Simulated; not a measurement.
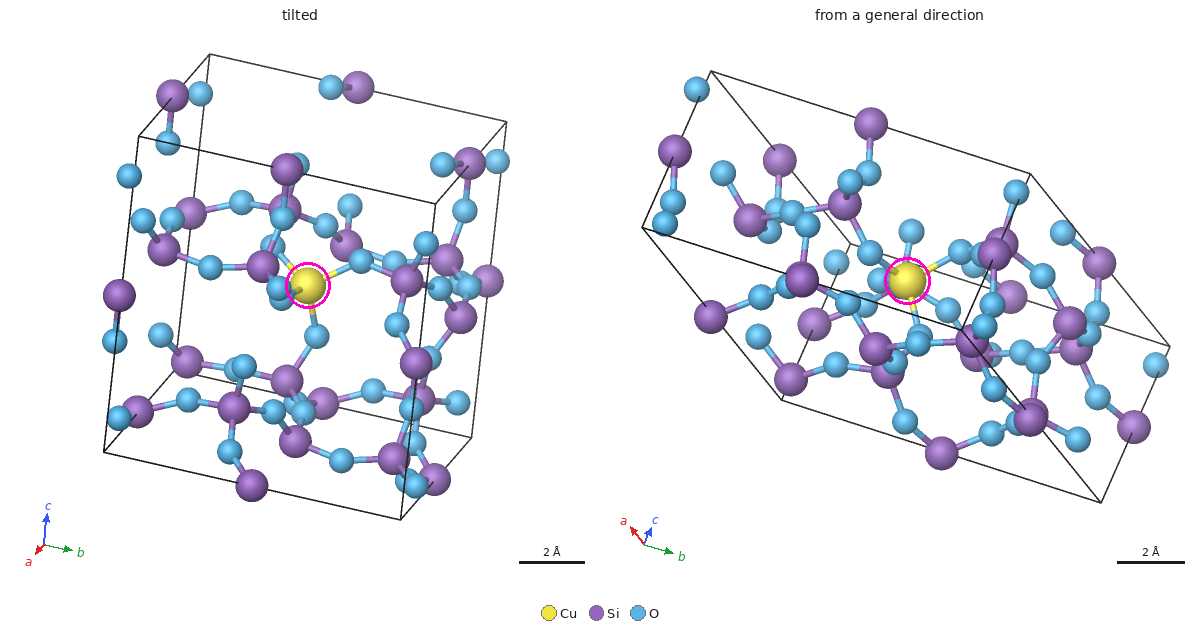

We look at a ball-and-stick model of the crystal slightly off an axis and from a general direction. One supercell is framed, with atoms on its boundary repeated. The host is SiO2, in a cell of 48 sites, and the cell carries a charge of +1. A ring marks the defect's site.

Q: What kind of defect was put in?

A: Copper on a silicon site (a substitutional impurity). It is bonded to four O in a tetrahedral arrangement at about 1.8 Å.

The numbers come from DFT PBE, scalar-relativistic, plane waves, PAW, using a 420 eV plane-wave basis, the zone sampled with 2×2×2 points, Gaussian smearing of 0.01 eV, collinear spins.

Q: Is the defect spin-polarised?

A: Yes, 4.0 μB in the cell.

The atoms were relaxed in the host's cell with DFT PBE, scalar-relativistic, plane waves, PAW.

Cost: the PBE relaxation behind this (48 atoms in its input) took 3.2 min of wall time on 4 threads of Intel Xeon at 2.5 GHz (Skylake/Cascade Lake), with a peak memory of 2.9 GiB. The machine was shared, so the time is rough. The program was a development build.
